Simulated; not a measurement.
# Cyclo-(H2SiO)2 (Si2H4O2): a few steps of dynamics

What does cyclo-(H2SiO)2 (Si2H4O2) do in its first 8 fs with a Langevin thermostat, with the temperature set to 300 K?

The runs use an electronic-structure code, Gaussian basis; r2SCAN/def2-SVP with D4 dispersion.

### Step 1. The relaxed structure

The structure was relaxed beforehand with PBE0-D4/def2-SVP.

8 atoms, charge 0, spin multiplicity 1.

Atoms are counted from 1 here; the program's logs count them from 0.

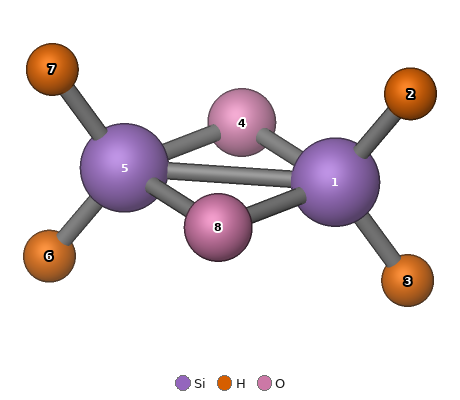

The structure; silicon purple, hydrogen orange, oxygen pink; atoms are numbered from 1 in the order of the file.

### Step 2. Dynamics

in.yaml reads:

```yaml
crystal:
  periodic: [false, false, false]
  atoms:
    - {symbol: Si, position_ang: [-0.066504, -0.718337, -0.964925]}
    - {symbol: H, position_ang: [0.133972, -0.265086, -2.365969]}
    - {symbol: H, position_ang: [-0.359801, -2.174215, -0.910619]}
    - {symbol: O, position_ang: [-1.169177, 0.232115, -0.092220]}
    - {symbol: Si, position_ang: [0.066503, 0.718345, 0.964916]}
    - {symbol: H, position_ang: [-0.133976, 0.265042, 2.365944]}
    - {symbol: H, position_ang: [0.359802, 2.174225, 0.910666]}
    - {symbol: O, position_ang: [1.169181, -0.232089, 0.092198]}
basis:
  gaussian: {orbitals: def2-SVP}
hamiltonian: {xc: {name: r2SCAN}, dispersion: d4}
md: {timestep: 0.5 fs, n_steps: 15, ensemble: nvt_langevin, temperature: 300, initial_velocities: maxwell_boltzmann, friction: 0.01, seed: 413}
scf: {omitted_lower_state_checks: [starts]}
```

Started as:

```console
> dft run in.yaml --threads 4 --pin off --events-out ev --progress --plain --max-ram 3916MiB
```

Log:

```text
Functional definition: r2SCAN
  name "r2SCAN"
  cite "Furness, Kaplan, Ning, Perdew & Sun, J. Phys. Chem. Lett. 11, 8208 (2020) doi:10.1021/acs.jpclett.0c02405"
  cite "Furness, Kaplan, Ning, Perdew & Sun, J. Phys. Chem. Lett. 11, 9248 (2020) doi:10.1021/acs.jpclett.0c03077"
  parent r2scan
  parameter k0 = 0.174
  parameter k1 = 0.065
  parameter a1 = 4.9479
  exchange = r2scan_x(k0 = k0, k1 = k1, a1 = a1)
  correlation = r2scan_c
these checks for a lower state are left out or cut short: starts
910 factors; their error is unknown
mean field evaluation 1: about -19898.6397 eV, gradient 6.6e1 eV
mean field evaluation 2: about -19877.8394 eV, gradient 1.2e2 eV
mean field evaluation 4: about -19906.0825 eV, gradient 1.0e0 eV
mean field evaluation 8: about -19906.0217 eV, gradient 8.1e-2 eV
mean field evaluation 16: about -19906.0217 eV, gradient 2.4e-5 eV
mean field -19906.02172346 eV, -731.5328055510 hartree, gradient 2.4e-5 eV, S^2 0.000000; 0 other end points of the search recorded, 0 dependent functions left out
the calculation of the forces begins
reference -19906.02173312 eV, -731.5328059061 hartree; 24, 24 occupied and 60, 60 virtual orbitals, 910 factors
md step     0: t =     0.00 fs  T =   262.5 K  F+E_penalty+E_count = -19906.06141694 eV  E_kin = 0.271446 eV  (24 SCF iters)
these checks for a lower state are left out or cut short: starts, cluster_reference, orbital_swaps, neighbouring_geometries, increment
910 factors; their error is unknown
mean field -19906.01625682 eV, -731.5326046556 hartree, gradient 9.8e-6 eV, S^2 0.000000; 0 other end points of the search recorded, 0 dependent functions left out
the calculation of the forces begins
reference -19906.01626649 eV, -731.5326050112 hartree; 24, 24 occupied and 60, 60 virtual orbitals, 910 factors
md step     1: t =     0.50 fs  T =   265.5 K  F+E_penalty+E_count = -19906.05595402 eV  E_kin = 0.274557 eV  (29 SCF iters)
these checks for a lower state are left out or cut short: starts, cluster_reference, orbital_swaps, neighbouring_geometries, increment
910 factors; their error is unknown
mean field -19906.00162501 eV, -731.5320669467 hartree, gradient 9.7e-6 eV, S^2 0.000000; 0 other end points of the search recorded, 0 dependent functions left out
the calculation of the forces begins
reference -19906.00163470 eV, -731.5320673027 hartree; 24, 24 occupied and 60, 60 virtual orbitals, 910 factors
md step     2: t =     1.00 fs  T =   240.7 K  F+E_penalty+E_count = -19906.04132622 eV  E_kin = 0.248878 eV  (29 SCF iters)
these checks for a lower state are left out or cut short: starts, cluster_reference, orbital_swaps, neighbouring_geometries, increment
910 factors; their error is unknown
mean field evaluation 32: about -19906.0448 eV, gradient 1.2e-3 eV
mean field -19905.98073828 eV, -731.5312993734 hartree, gradient 9.7e-6 eV, S^2 0.000000; 0 other end points of the search recorded, 0 dependent functions left out
the calculation of the forces begins
reference -19905.98074798 eV, -731.5312997299 hartree; 24, 24 occupied and 60, 60 virtual orbitals, 910 factors
md step     3: t =     1.50 fs  T =   216.4 K  F+E_penalty+E_count = -19906.02044441 eV  E_kin = 0.223792 eV  (29 SCF iters)
these checks for a lower state are left out or cut short: starts, cluster_reference, orbital_swaps, neighbouring_geometries, increment
910 factors; their error is unknown
mean field -19905.95748664 eV, -731.5304448916 hartree, gradient 9.7e-6 eV, S^2 0.000000; 0 other end points of the search recorded, 0 dependent functions left out
the calculation of the forces begins
reference -19905.95749636 eV, -731.5304452485 hartree; 24, 24 occupied and 60, 60 virtual orbitals, 910 factors
md step     4: t =     2.00 fs  T =   203.9 K  F+E_penalty+E_count = -19905.99719878 eV  E_kin = 0.210806 eV  (29 SCF iters)
these checks for a lower state are left out or cut short: starts, cluster_reference, orbital_swaps, neighbouring_geometries, increment
910 factors; their error is unknown
mean field -19905.93475686 eV, -731.5296095875 hartree, gradient 9.8e-6 eV, S^2 0.000000; 0 other end points of the search recorded, 0 dependent functions left out
the calculation of the forces begins
reference -19905.93476658 eV, -731.5296099447 hartree; 24, 24 occupied and 60, 60 virtual orbitals, 910 factors
md step     5: t =     2.50 fs  T =   203.0 K  F+E_penalty+E_count = -19905.97447592 eV  E_kin = 0.209911 eV  (29 SCF iters)
these checks for a lower state are left out or cut short: starts, cluster_reference, orbital_swaps, neighbouring_geometries, increment
910 factors; their error is unknown
mean field -19905.91529993 eV, -731.5288945586 hartree, gradient 9.8e-6 eV, S^2 0.000000; 0 other end points of the search recorded, 0 dependent functions left out
the calculation of the forces begins
reference -19905.91530966 eV, -731.5288949160 hartree; 24, 24 occupied and 60, 60 virtual orbitals, 910 factors
md step     6: t =     3.00 fs  T =   185.7 K  F+E_penalty+E_count = -19905.95502690 eV  E_kin = 0.191987 eV  (29 SCF iters)
these checks for a lower state are left out or cut short: starts, cluster_reference, orbital_swaps, neighbouring_geometries, increment
910 factors; their error is unknown
mean field evaluation 64: about -19905.9002 eV, gradient 8.5e-6 eV
mean field -19905.90015585 eV, -731.5283380238 hartree, gradient 8.5e-6 eV, S^2 0.000000; 0 other end points of the search recorded, 0 dependent functions left out
the calculation of the forces begins
reference -19905.90016558 eV, -731.5283383812 hartree; 24, 24 occupied and 60, 60 virtual orbitals, 910 factors
md step     7: t =     3.50 fs  T =   170.1 K  F+E_penalty+E_count = -19905.93989017 eV  E_kin = 0.175866 eV  (30 SCF iters)
these checks for a lower state are left out or cut short: starts, cluster_reference, orbital_swaps, neighbouring_geometries, increment
910 factors; their error is unknown
mean field -19905.88973776 eV, -731.5279551660 hartree, gradient 8.5e-6 eV, S^2 0.000000; 0 other end points of the search recorded, 0 dependent functions left out
the calculation of the forces begins
reference -19905.88974749 eV, -731.5279555234 hartree; 24, 24 occupied and 60, 60 virtual orbitals, 910 factors
md step     8: t =     4.00 fs  T =   168.3 K  F+E_penalty+E_count = -19905.92947913 eV  E_kin = 0.174026 eV  (30 SCF iters)
these checks for a lower state are left out or cut short: starts, cluster_reference, orbital_swaps, neighbouring_geometries, increment
910 factors; their error is unknown
mean field -19905.88579354 eV, -731.5278102187 hartree, gradient 8.5e-6 eV, S^2 0.000000; 0 other end points of the search recorded, 0 dependent functions left out
the calculation of the forces begins
reference -19905.88580326 eV, -731.5278105759 hartree; 24, 24 occupied and 60, 60 virtual orbitals, 910 factors
md step     9: t =     4.50 fs  T =   160.5 K  F+E_penalty+E_count = -19905.92554201 eV  E_kin = 0.165962 eV  (30 SCF iters)
these checks for a lower state are left out or cut short: starts, cluster_reference, orbital_swaps, neighbouring_geometries, increment
910 factors; their error is unknown
mean field -19905.88832562 eV, -731.5279032706 hartree, gradient 8.5e-6 eV, S^2 0.000000; 0 other end points of the search recorded, 0 dependent functions left out
the calculation of the forces begins
reference -19905.88833533 eV, -731.5279036275 hartree; 24, 24 occupied and 60, 60 virtual orbitals, 910 factors
md step    10: t =     5.00 fs  T =   164.3 K  F+E_penalty+E_count = -19905.92808085 eV  E_kin = 0.169897 eV  (30 SCF iters)
these checks for a lower state are left out or cut short: starts, cluster_reference, orbital_swaps, neighbouring_geometries, increment
910 factors; their error is unknown
mean field -19905.89592875 eV, -731.5281826806 hartree, gradient 9.7e-6 eV, S^2 0.000000; 0 other end points of the search recorded, 0 dependent functions left out
the calculation of the forces begins
reference -19905.89593844 eV, -731.5281830369 hartree; 24, 24 occupied and 60, 60 virtual orbitals, 910 factors
md step    11: t =     5.50 fs  T =   171.9 K  F+E_penalty+E_count = -19905.93569097 eV  E_kin = 0.177724 eV  (29 SCF iters)
these checks for a lower state are left out or cut short: starts, cluster_reference, orbital_swaps, neighbouring_geometries, increment
910 factors; their error is unknown
mean field evaluation 96: about -19905.9063 eV, gradient 8.9e-2 eV
mean field -19905.90631843 eV, -731.5285644943 hartree, gradient 9.6e-6 eV, S^2 0.000000; 0 other end points of the search recorded, 0 dependent functions left out
the calculation of the forces begins
reference -19905.90632811 eV, -731.5285648500 hartree; 24, 24 occupied and 60, 60 virtual orbitals, 910 factors
md step    12: t =     6.00 fs  T =   166.6 K  F+E_penalty+E_count = -19905.94608862 eV  E_kin = 0.172238 eV  (29 SCF iters)
these checks for a lower state are left out or cut short: starts, cluster_reference, orbital_swaps, neighbouring_geometries, increment
910 factors; their error is unknown
mean field -19905.91626049 eV, -731.5289298582 hartree, gradient 9.5e-6 eV, S^2 0.000000; 0 other end points of the search recorded, 0 dependent functions left out
the calculation of the forces begins
reference -19905.91627014 eV, -731.5289302131 hartree; 24, 24 occupied and 60, 60 virtual orbitals, 910 factors
md step    13: t =     6.50 fs  T =   177.4 K  F+E_penalty+E_count = -19905.95603942 eV  E_kin = 0.183448 eV  (29 SCF iters)
these checks for a lower state are left out or cut short: starts, cluster_reference, orbital_swaps, neighbouring_geometries, increment
910 factors; their error is unknown
mean field -19905.92322620 eV, -731.5291858433 hartree, gradient 9.4e-6 eV, S^2 0.000000; 0 other end points of the search recorded, 0 dependent functions left out
the calculation of the forces begins
reference -19905.92323583 eV, -731.5291861975 hartree; 24, 24 occupied and 60, 60 virtual orbitals, 910 factors
md step    14: t =     7.00 fs  T =   173.5 K  F+E_penalty+E_count = -19905.96301413 eV  E_kin = 0.179422 eV  (29 SCF iters)
these checks for a lower state are left out or cut short: starts, cluster_reference, orbital_swaps, neighbouring_geometries, increment
910 factors; their error is unknown
mean field -19905.92414352 eV, -731.5292195545 hartree, gradient 9.2e-6 eV, S^2 0.000000; 0 other end points of the search recorded, 0 dependent functions left out
the calculation of the forces begins
reference -19905.92415314 eV, -731.5292199079 hartree; 24, 24 occupied and 60, 60 virtual orbitals, 910 factors
these checks for a lower state are left out or cut short: starts
910 factors; their error is unknown
mean field -19905.92414352 eV, -731.5292195545 hartree, gradient 9.1e-6 eV, S^2 0.000000; 0 other end points of the search recorded, 0 dependent functions left out
the calculation of the forces begins
reference -19905.92415314 eV, -731.5292199079 hartree; 24, 24 occupied and 60, 60 virtual orbitals, 910 factors
md step    15: t =     7.50 fs  T =   177.7 K  F+E_penalty+E_count = -19905.96394121 eV  E_kin = 0.183726 eV  (12 SCF iters)
Total energy: -19905.96395082 eV, -731.5306824457 hartree
Atom 0 at    -0.046068    -0.694462    -0.973784 Å, force    -0.547018     0.018958     0.025781 eV/Å
Atom 1 at     0.113090    -0.188348    -2.361648 Å, force     0.072287    -0.041172     0.014219 eV/Å
Atom 2 at    -0.278325    -2.164974    -0.939645 Å, force    -0.040086     0.089581    -0.044928 eV/Å
Atom 3 at    -1.184537     0.243339    -0.080843 Å, force    -0.093078    -0.499875    -0.642199 eV/Å
Atom 4 at     0.054474     0.687109     0.956439 Å, force    -0.527963     0.941178     1.603718 eV/Å
Atom 5 at    -0.054384     0.119639     2.332880 Å, force    -0.164425     0.288968     0.011695 eV/Å
Atom 6 at     0.319356     2.151680     0.929495 Å, force    -0.022720    -0.032974     0.104261 eV/Å
Atom 7 at     1.144691    -0.217461     0.127313 Å, force     1.323002    -0.764665    -1.072547 eV/Å
Dipole moment:     0.026527    -0.039747    -0.086227 e Å
Checks for a lower state left out: starts
```

It took 22 s on 4 threads of Arm Neoverse V2, shared host.

### Step 3. Frames and traces

Step by step, with energies from the first frame:

```tsv
time (fs)	T (K)	potential (meV)	Si1–H2 (Å)
0.0	262	0.0	1.486
0.5	266	5.5	1.505
1.0	241	20.1	1.524
1.5	216	41.0	1.542
2.0	204	64.2	1.556
2.5	203	86.9	1.566
3.0	186	106.4	1.573
3.5	170	121.5	1.576
4.0	168	131.9	1.575
4.5	160	135.9	1.571
5.0	164	133.3	1.564
5.5	172	125.7	1.552
6.0	167	115.3	1.538
6.5	177	105.4	1.522
7.0	174	98.4	1.505
7.5	178	97.5	1.486
```

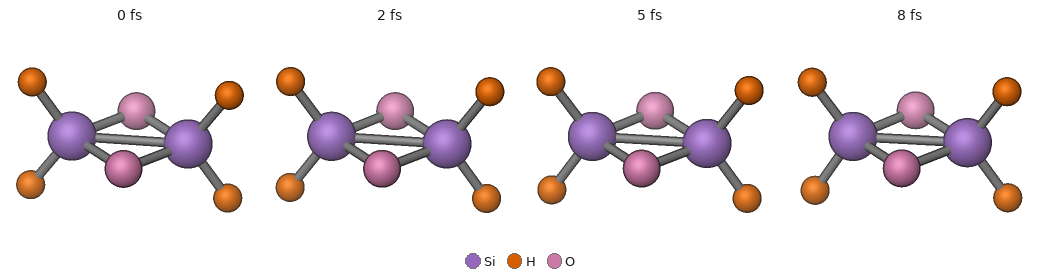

Four frames; sticks are those of the first frame.

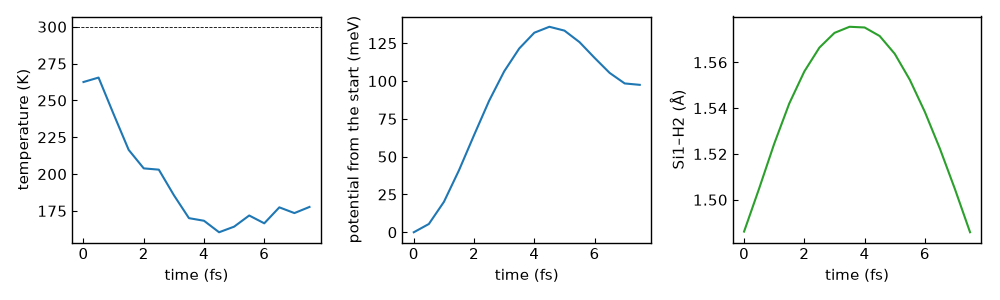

Temperature (the set value dashed), potential energy and the bond that swings most.

Positions (Å) and forces (eV/Å) at 7.5 fs:

```xyz
8

Si   -0.046   -0.694   -0.974   -0.547    0.019    0.026
H     0.113   -0.188   -2.362    0.072   -0.041    0.014
H    -0.278   -2.165   -0.940   -0.040    0.090   -0.045
O    -1.185    0.243   -0.081   -0.093   -0.500   -0.642
Si    0.054    0.687    0.956   -0.528    0.941    1.604
H    -0.054    0.120    2.333   -0.164    0.289    0.012
H     0.319    2.152    0.929   -0.023   -0.033    0.104
O     1.145   -0.217    0.127    1.323   -0.765   -1.073
```

### Step 4. Outcome

| quantity | value |
| --- | --- |
| length | 15 steps of 0.5 fs |
| temperature, first and last frame | 262, 178 K |
| temperature, second half | mean 170 K, from 160 to 178 K |
| swing of the potential | 136 meV |
| range of Si1–H2 | 1.486 to 1.576 Å |

From 262 K at the start the temperature swings between 160 and 266 K: with 8 atoms it has no steady value yet; energy flows between kinetic and potential parts, and any thermostat adds or takes heat. The first value differs from the one set because the log counts other degrees of freedom than the draw of velocities did. Si1–H2 swings most, by 0.09 Å; no bond breaks. A run of 8 fs gives no averages.
